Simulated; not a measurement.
Single-point calculation, with input and output: LiW₁₆Se₃₂ (charge +1) (part 1 of 2)

System: LiW₁₆Se₃₂ (defect cell, 49 atoms in the cell, total charge +1).
Method: DFT PBE, scalar-relativistic, plane waves, PAW, spin-polarised.

The structure derives from a Materials Project entry. Figures and captions count atoms from 1; the log counts them from 0 in places.

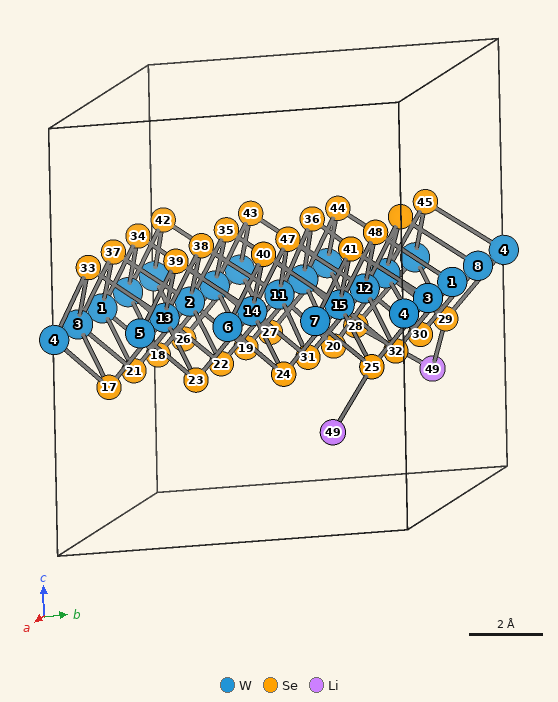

**Figure 1.** The structure (ball-and-stick view of the cell of the calculation, with the vacuum cut short, seen slightly off an axis; atoms are numbered from 1 in the order of the input). An atom can appear more than once, as a periodic image. Near neighbours in the periodic cell (some may lie outside the picture): W has 6 Se at 2.54 to 2.57 Å; Se has 3 W at 2.54 to 2.57 Å; Se has 1 Li at 2.46 to 2.48 Å and 3 W at 2.54 to 2.57 Å; Li has 3 Se at 2.46 to 2.48 Å.

**Input**
```yaml
crystal:
  lattice:
    - [-6.635875, 11.493672, 1.0e-06]
    - [6.635876, 11.493672, 2.0e-06]
    - [1.658969, 2.873418, -16.658142]
  atoms:
    - { symbol: W, position: [0.5019961307, -0.001117002, 0.0005036347] }
    - { symbol: W, position: [0.5018293483, 0.2491350269, 0.0006952392] }
    - { symbol: W, position: [0.7511522072, 0.0004932415, 0.0001536058] }
    - { symbol: W, position: [-0.0012347428, 0.0027910383, 0.0003639315] }
    - { symbol: W, position: [0.0010539139, 0.2492478049, 0.0007709261] }
    - { symbol: W, position: [-0.0013491417, 0.4982112528, 0.0003774431] }
    - { symbol: W, position: [0.0012151039, 0.7495378719, -0.0007139031], spin: 0.2 }
    - { symbol: W, position: [0.2504447855, 0.0006291795, 0.0006669077] }
    - { symbol: W, position: [0.250423769, 0.248556067, 0.0006835223] }
    - { symbol: W, position: [0.2578491067, 0.5034533091, 0.0004600148], spin: 0.08 }
    - { symbol: W, position: [0.4940566005, 0.5028359275, 0.0004505535] }
    - { symbol: W, position: [0.5018393221, 0.7486549652, 0.0006843018] }
    - { symbol: W, position: [0.752600734, 0.2483568039, 0.000484172] }
    - { symbol: W, position: [0.7527001425, 0.4987952888, 0.0004798168] }
    - { symbol: W, position: [0.7511843198, 0.7481772416, 0.0001632024] }
    - { symbol: W, position: [0.2577842439, 0.7385947218, 0.0004581638], spin: 0.08 }
    - { symbol: Se, position: [0.8337994339, 0.10888183, 0.8987208845] }
    - { symbol: Se, position: [0.3350968693, 0.1074950981, 0.8998573029] }
    - { symbol: Se, position: [0.3345943545, 0.358284299, 0.9009432187] }
    - { symbol: Se, position: [0.3362562517, 0.6087291006, 0.8927084232] }
    - { symbol: Se, position: [0.5838309952, 0.1089168016, 0.8997866188] }
    - { symbol: Se, position: [0.5844055343, 0.3587947176, 0.9005049487] }
    - { symbol: Se, position: [0.8345892647, 0.357705964, 0.8999066788] }
    - { symbol: Se, position: [0.8338206159, 0.6079742374, 0.8986539455] }
    - { symbol: Se, position: [0.8312702994, 0.8593918008, 0.899672765] }
    - { symbol: Se, position: [0.0844887456, 0.1087168052, 0.8998810925] }
    - { symbol: Se, position: [0.0844978284, 0.3567901529, 0.8998935618] }
    - { symbol: Se, position: [0.0885959333, 0.6019471693, 0.9008085096], spin: 0.2 }
    - { symbol: Se, position: [0.088573675, 0.8589716981, 0.9007757216], spin: 0.2 }
    - { symbol: Se, position: [0.3346223963, 0.8566308898, 0.90092568] }
    - { symbol: Se, position: [0.5844528035, 0.6064684478, 0.9005254827] }
    - { symbol: Se, position: [0.5838535521, 0.8573435865, 0.8997996372] }
    - { symbol: Se, position: [0.834084145, 0.0571439299, 0.1018719211] }
    - { symbol: Se, position: [0.3353222371, 0.0569680323, 0.1014367875] }
    - { symbol: Se, position: [0.3339129337, 0.3091065868, 0.1004722087] }
    - { symbol: Se, position: [0.3357631865, 0.5551618315, 0.107957419] }
    - { symbol: Se, position: [0.5848610306, 0.0576474034, 0.1011946985] }
    - { symbol: Se, position: [0.5844798084, 0.3088095918, 0.1006907026] }
    - { symbol: Se, position: [0.8344085131, 0.3074319062, 0.1013940254] }
    - { symbol: Se, position: [0.8340896728, 0.5577937526, 0.1019520866] }
    - { symbol: Se, position: [0.8355498639, 0.8072251729, 0.0998935793] }
    - { symbol: Se, position: [0.0843468561, 0.0574655312, 0.1014832946] }
    - { symbol: Se, position: [0.084342735, 0.3073820194, 0.1014961197] }
    - { symbol: Se, position: [0.0862478192, 0.5569393403, 0.0991200896] }
    - { symbol: Se, position: [0.0862130077, 0.8071735931, 0.0991248427] }
    - { symbol: Se, position: [0.3339553558, 0.8067417572, 0.1004627637] }
    - { symbol: Se, position: [0.5845311569, 0.5563075766, 0.1006605554] }
    - { symbol: Se, position: [0.584856335, 0.8068910645, 0.1011765722] }
    - { symbol: Li, position: [0.0053977465, 0.7943924929, 0.8113295559], spin: 0.2 }
magnetization:
  spin_polarized: true
total_charge: 1
basis:
  ecutwfc: 420
  fft_grid_basis: typed
kpoints:
  mp_grid: { grid: [1, 1, 1] }
hamiltonian:
  xc: pbe
  pseudopotentials: { kind: paw }
scf:
  occupations: { method: gaussian, width: 0.05 }
output:
  forces: true
  stress: false
  eigenvalues: true
  bader: true
  write_density: true
  volumetric_format: npy
  populations: true
```

Hardware: 8 threads of Arm Neoverse V1, 24 GiB of memory available, shared host.

Launched with:
```bash
dft run input.yaml --threads 8 --pin off --max-ram 16384MiB --backend cpu --events-out ev --progress --plain --runs-dir out
```

**Output**
```
Engine: dft, aarch64-unknown-linux-gnu
Pseudopotentials: kind: paw
Pseudopotential: W, paw, valence charge 14, recommended cutoff 420 eV (normal), W.paw
Pseudopotential: Se, paw, valence charge 16, recommended cutoff 420 eV (normal), Se.paw
Pseudopotential: Li, paw, valence charge 3, recommended cutoff 420 eV (normal), Li.paw
Functional definition: PBE
  parameter kappa = 0.804
  parameter beta = 0.06672455060314922
  exchange = pbe_x(kappa = kappa, mu = beta*pi^2/3)
  correlation = pbe_c(beta = beta)
Crystal: 49 atoms, lattice volume = 2541.052 Å³
Basis set: ecut = 420 eV, 49711 PW (Γ), exchange–correlation on 180×180×240 points (8 copies of the dense FFT grid, shifted against one another)
Bands: 444, of which v1, the nominal top of the filled ones, is band 369 counted from 1 (368 counted from 0)
Symmetry: 1 space group operations
Space group: P1 (ITA 1), of the structure as read, at distance tolerance 1.4e-4 Å
Magnetic group: BNS 1.1 (UNI 1), of the structure as read, at distance tolerance 1.4e-4 Å
k-points: 1
Non-local potential: W, projectors of the file, l = 0: 3, l = 1: 2, l = 2: 2, l = 3: 1
Non-local potential: Se, projectors of the file, l = 0: 2, l = 1: 2, l = 2: 3, l = 3: 1
Non-local potential: Li, projectors of the file, l = 0: 3, l = 1: 2, l = 2: 1
PAW form: soft (Blöchl's): semilocal exchange-correlation on the pseudo side does not see the compensation charge
PAW one-centre angular grid: W, 590 points (default); XC on 64 Gauss nodes
PAW one-centre angular grid: Se, 590 points (default); XC on 64 Gauss nodes
PAW one-centre angular grid: Li, 110 points (default); XC on 64 Gauss nodes
Initial density: superposition of atomic densities (neutral atoms scaled as one to the charged cell's electrons: chi_scale 0, normalization atom)
Starting moments: Σ|m| = 0.96 μB on 6 of 49 sites
Initial wavefunctions: pseudopotential atomic-orbital guess
Functional: x = pbe(κ = 0.804, μ = 0.2195149727645171), c = pbe(β = 0.06672455060314922)
SCF iter   1: F=—  HF=-341408.110241 eV  |F-HF|=—  |Δ(HF+E_count)|=         —  Δρ=1.04e-2 (↑1.04e-2 ↓1.03e-2)  dr2=2.64e1  dr2_m=2.21e-2  M=0.000 μB ∫|m|=0.125 μB  β_m=0.30  ethr=3.10e-3  ⟨swp⟩=8.0  Hψ=3714  notcnv=0  defer=14
Mixer restart at iter 1: flushing history
preconditioner: auto → Resta (q_TF=auto, 2.220 Å⁻¹)  ε∞=3.0  [insulator: Δε(μ)=1.781 eV  Ē_g=8.749 eV  σ=0.050 eV  W_gap=1.00  n_scr=468 (ndim 8)  ℏωp=12.5 eV  f_vac=0.587  D(μ)=0.00/eV (n_scr^D=0)  ε∞_Penn≈3.0  vacuum switching on, ρ_ref=5.6e-3 e/Å³]
spin=Collinear: Resta preconditioning applied to the charge; magnetization (m = ρ↑ − ρ↓) channel mixes plain (no charge-response kernel on spin).
SCF iter   2: F=—  HF=-341404.124744 eV  |F-HF|=—  |Δ(HF+E_count)|=    3.99e0  Δρ=7.50e-3 (↑7.50e-3 ↓7.48e-3)  dr2=9.50e0  dr2_m=1.13e-2  M=0.000 μB ∫|m|=0.100 μB  β_m=0.52  ethr=3.10e-3  ⟨swp⟩=2.0  Hψ=1116  notcnv=0  defer=134
SCF iter   3: F=—  HF=-341402.827803 eV  |F-HF|=—  |Δ(HF+E_count)|=    1.30e0  Δρ=3.20e-3 (↑3.20e-3 ↓3.16e-3)  dr2=3.48e0  dr2_m=8.54e-4  M=0.000 μB ∫|m|=0.041 μB  β_m=0.47  ethr=1.29e-3  ⟨swp⟩=3.0  Hψ=1144  notcnv=0  defer=134
SCF iter   4: F=—  HF=-341402.496460 eV  |F-HF|=—  |Δ(HF+E_count)|=   3.31e-1  Δρ=1.37e-3 (↑1.35e-3 ↓1.37e-3)  dr2=3.81e-1  dr2_m=1.23e-4  M=0.000 μB ∫|m|=0.025 μB  β_m=0.54  ethr=4.72e-4  ⟨swp⟩=3.0  Hψ=1194  notcnv=0  defer=132
SCF iter   5: F=—  HF=-341402.541496 eV  |F-HF|=—  |Δ(HF+E_count)|=   4.50e-2  Δρ=9.73e-4 (↑9.63e-4 ↓9.73e-4)  dr2=3.48e-1  dr2_m=9.11e-6  M=0.000 μB ∫|m|=0.012 μB  β_m=0.44  ethr=5.16e-5  ⟨swp⟩=2.0  Hψ=1194  notcnv=0  defer=132
SCF iter   6: F=—  HF=-341402.514780 eV  |F-HF|=—  |Δ(HF+E_count)|=   2.67e-2  Δρ=2.99e-4 (↑2.99e-4 ↓2.99e-4)  dr2=1.27e-2  dr2_m=5.44e-6  M=0.000 μB ∫|m|=0.007 μB  β_m=0.55  ethr=4.71e-5  ⟨swp⟩=2.0  Hψ=1120  notcnv=0  defer=132
SCF iter   7: F=—  HF=-341402.522823 eV  |F-HF|=—  |Δ(HF+E_count)|=   8.04e-3  Δρ=1.53e-4 (↑1.51e-4 ↓1.53e-4)  dr2=5.27e-3  dr2_m=1.01e-6  M=0.000 μB ∫|m|=0.003 μB  β_m=0.60  ethr=1.72e-6  ⟨swp⟩=2.0  Hψ=1174  notcnv=0  defer=132
SCF iter   8: F=—  HF=-341402.524644 eV  |F-HF|=—  |Δ(HF+E_count)|=   1.82e-3  Δρ=1.16e-4 (↑1.16e-4 ↓1.16e-4)  dr2=5.07e-3  dr2_m=1.08e-7  M=0.000 μB ∫|m|=0.001 μB  β_m=0.50  ethr=7.15e-7  ⟨swp⟩=2.0  Hψ=1176  notcnv=0  defer=132
SCF iter   9: F=—  HF=-341402.524346 eV  |F-HF|=—  |Δ(HF+E_count)|=   2.99e-4  Δρ=2.74e-5 (↑2.71e-5 ↓2.74e-5)  dr2=2.43e-4  dr2_m=2.33e-8  M=0.000 μB ∫|m|=0.001 μB  β_m=0.51  ethr=6.87e-7  ⟨swp⟩=2.0  Hψ=982  notcnv=0  defer=132
SCF iter  10: F=—  HF=-341402.524335 eV  |F-HF|=—  |Δ(HF+E_count)|=   1.05e-5  Δρ=1.58e-5 (↑1.57e-5 ↓1.58e-5)  dr2=7.73e-5  dr2_m=9.08e-9  M=0.000 μB ∫|m|=0.000 μB  β_m=0.52  ethr=3.29e-8  ⟨swp⟩=2.0  Hψ=1174  notcnv=0  defer=132
SCF iter  11: F=—  HF=-341402.524336 eV  |F-HF|=—  |Δ(HF+E_count)|=   1.10e-6  Δρ=9.18e-6 (↑9.18e-6 ↓9.13e-6)  dr2=2.31e-5  dr2_m=2.81e-9  M=0.000 μB ∫|m|=0.000 μB  β_m=0.49  ethr=1.05e-8  ⟨swp⟩=2.0  Hψ=1054  notcnv=0  defer=132
SCF iter  12: F=—  HF=-341402.524337 eV  |F-HF|=—  |Δ(HF+E_count)|=   9.13e-7  Δρ=4.74e-6 (↑4.70e-6 ↓4.74e-6)  dr2=5.49e-6  dr2_m=1.02e-9  M=0.000 μB ∫|m|=0.000 μB  β_m=0.50  ethr=3.12e-9  ⟨swp⟩=2.0  Hψ=1176  notcnv=0  defer=132
SCF iter  13: F=—  HF=-341402.524339 eV  |F-HF|=—  |Δ(HF+E_count)|=   1.83e-6  Δρ=3.04e-6 (↑3.00e-6 ↓3.04e-6)  dr2=2.42e-6  dr2_m=3.19e-10  M=0.000 μB ∫|m|=0.000 μB  β_m=0.47  ethr=7.44e-10  ⟨swp⟩=2.0  Hψ=1096  notcnv=0  defer=132
SCF iter  14: F=—  HF=-341402.524340 eV  |F-HF|=—  |Δ(HF+E_count)|=   5.93e-7  Δρ=1.99e-6 (↑1.99e-6 ↓1.90e-6)  dr2=1.24e-6  dr2_m=1.24e-10  M=0.000 μB ∫|m|=0.000 μB  β_m=0.40  ethr=3.28e-10  ⟨swp⟩=2.0  Hψ=1123  notcnv=0  defer=132
SCF iter  15: F=—  HF=-341402.524340 eV  |F-HF|=—  |Δ(HF+E_count)|=   4.68e-8  Δρ=6.79e-7 (↑6.74e-7 ↓6.79e-7)  dr2=9.91e-8  dr2_m=6.14e-11  M=0.000 μB ∫|m|=0.000 μB  β_m=0.49  ethr=1.69e-10  ⟨swp⟩=2.0  Hψ=1008  notcnv=0  defer=132
SCF iter  16: F=-341402.524340 eV  HF=-341402.524340 eV  |F-HF|=7.38e-8  |Δ(HF+E_count)|=   1.66e-7  Δρ=3.77e-7 (↑3.71e-7 ↓3.77e-7)  dr2=2.78e-8  dr2_m=2.37e-11  M=0.000 μB ∫|m|=0.000 μB  ethr=1.34e-11  ⟨swp⟩=13.0  Hψ=4765  notcnv=0
SCF 1 converged in 16 iterations: F = -341402.524340 eV  dr2 = 2.78e-8
  greatest PAW one-centre occupation: 1.000 electrons in one spin orbital (limit 2), on the Se atom at site 35 (counted from 0), in its partial waves of l = 2
```

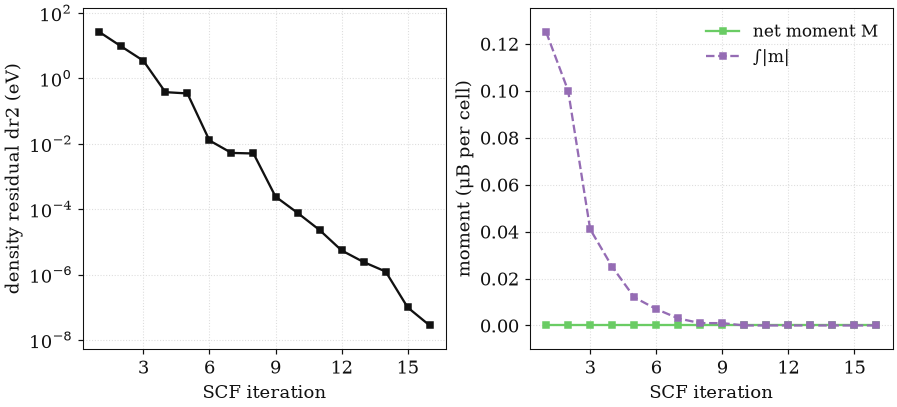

**Figure 2.** Convergence of the self-consistent field: density residual dr2 and magnetic moment against the SCF iteration. The residual falls at every step. The net moment stays at 0.0 μB per cell, and ∫|m| falls to zero.

```
iteration 16: the least curvature of the free energy that was read at this close is 0.534 (0.627 in the run's own bands): not negative
WARN: the starting moments were not kept: the SCF closed with an absolute magnetisation of 3.4e-5 μB, where they sum to 0.96 μB in size (6 sites). That is at most 0.1 of that sum. Measured as dr2_m measures the in/out step, that magnetisation stands 1.5e-11 eV from none, at or under the dr2_threshold of 1.0e-7 eV: it is no larger than a step whose dr2_m would equal this threshold. The system may hold no moment; this SCF shows only that its start led to no more than that. To try another start: raise the starting moments (crystal.atoms[].spin, magnetization.per_species, magnetization.initial_magnetization, or on a non-collinear deck that types none of these the spinor_matrix: blocks that start its atoms; where the total moment is fixed, keep their sum and leave initial_magnetization as it is; typed ones take the place of any that the run laid by itself, positive ones on a crystal's lanthanoids without a Hubbard term where scf.initial_density.shell_occupations: [] is typed) or, if the notice of its spin-set hold's release reads "site moments contracting" or "site moments show no strong build", lengthen the hold (scf.mixing.spin_hold: { on: { confirm: 4 } }). Each may lead to a state that holds a moment. A second SCF, from the converged charge density, with the starting moments and any scf.initial_density.shell_occupations laid on it anew, would have followed, and was not run: the deck does not ask for one (magnetization.retry_lost_moments is false, the default). To let it run, set magnetization.retry_lost_moments: true and run the deck again, where that key's refused combinations let it; where memory then withholds it, that run's warning says so.
SCF converged after 16 iterations
Magnetization: 0.0000 μB (369.0000 up, 369.0000 down)
Absolute magnetization: 0.0000 μB (∫|ρ↑−ρ↓|, with the PAW one-centre terms)
Spin contamination: 0.0000 ħ² per cell (⟨S²⟩ above its minimum at these occupations)
Per-site moments (μB) at R_I (Å): [(6.791659105239211e-7, 1.050527180129375), (1.5121498241401907e-7, 1.0469435548283452), (-9.54320102564934e-7, 1.047885127379623), (-2.8652639207984436e-6, 1.0470609738009782), (1.0495788963233906e-6, 1.0479412626891407), (-2.8908423299664867e-6, 1.0469487911946598), (1.6927919057861832e-6, 1.0463490627947722), (-1.7549321341723387e-7, 1.0481937375100192), (-2.266269278866949e-7, 1.048105412808584), (7.527953528058739e-7, 1.04697514385781), (-1.3717292308916503e-6, 1.052544275909805), (1.6536473041214881e-7, 1.0469637031416779), (9.572959618655912e-7, 1.0481114451621139), (9.39498965706804e-7, 1.0482356764056164), (-9.757493743419627e-7, 1.0477736462060476), (7.122662926177077e-7, 1.0471893951099858), (3.0214478462542294e-7, 1.048634836497636), (1.6676824685430977e-8, 1.049519679768155), (-2.6954200306232843e-8, 1.0480984983887722), (8.524120951541738e-8, 1.0490396388611067), (5.585299406418011e-8, 1.0469435548283452), (6.092977062253072e-8, 1.049913141262624), (-2.340403570223439e-7, 1.0481114451621139), (3.068125280193779e-7, 1.0485300044365164), (5.039846540923076e-8, 1.0247253546683577), (2.1766218661220695e-7, 1.0479499693218608), (2.25583755213422e-7, 1.0479412626891407), (-9.408127428424374e-8, 1.0140758672804824), (-9.454013726798123e-8, 1.0140963646807328), (-3.1844036844158305e-8, 1.048063002846038), (6.308417864796785e-8, 1.0499065068871518), (5.515881780368247e-8, 1.0469637031416779), (3.0835458266689956e-7, 1.0470609738009782), (2.063466342733255e-8, 1.0496673027844003), (-2.8100688314043356e-8, 1.05066456458587), (8.942381122190583e-8, 1.04697514385781), (5.732712722974603e-8, 1.0483450608225893), (6.465092128022501e-8, 1.0495212678096708), (-2.3180680836545024e-7, 1.0493280421723714), (3.1396055456651955e-7, 1.0469487911946598), (4.346508115970278e-8, 1.0463490627947722), (2.2390616715976586e-7, 1.0483302774380097), (2.31683429738819e-7, 1.0483842168345678), (9.303891985144408e-8, 1.049935987869633), (9.536823248646764e-8, 1.0497890525353197), (-3.031494375533405e-8, 1.0505534391144615), (6.35100127080859e-8, 1.0495397959311898), (5.864051527252533e-8, 1.0483602905549887), (-3.630450904212998e-8, 1.0140758672804824)]
Free energy (F): -341402.524340 eV
Harris-Foulkes:  -341402.524340 eV  (|F-HF|=7.38e-8)
Internal energy: -341402.524340 eV  (E = F + TS)
E sigma→0 (E₀):  -341402.524340 eV
Fermi energy:    2.029177 eV
```

The run behind this (49 atoms in its input) took 4.1 min of wall time on 8 threads of Arm Neoverse V1. The machine was shared, and the program was a development build.
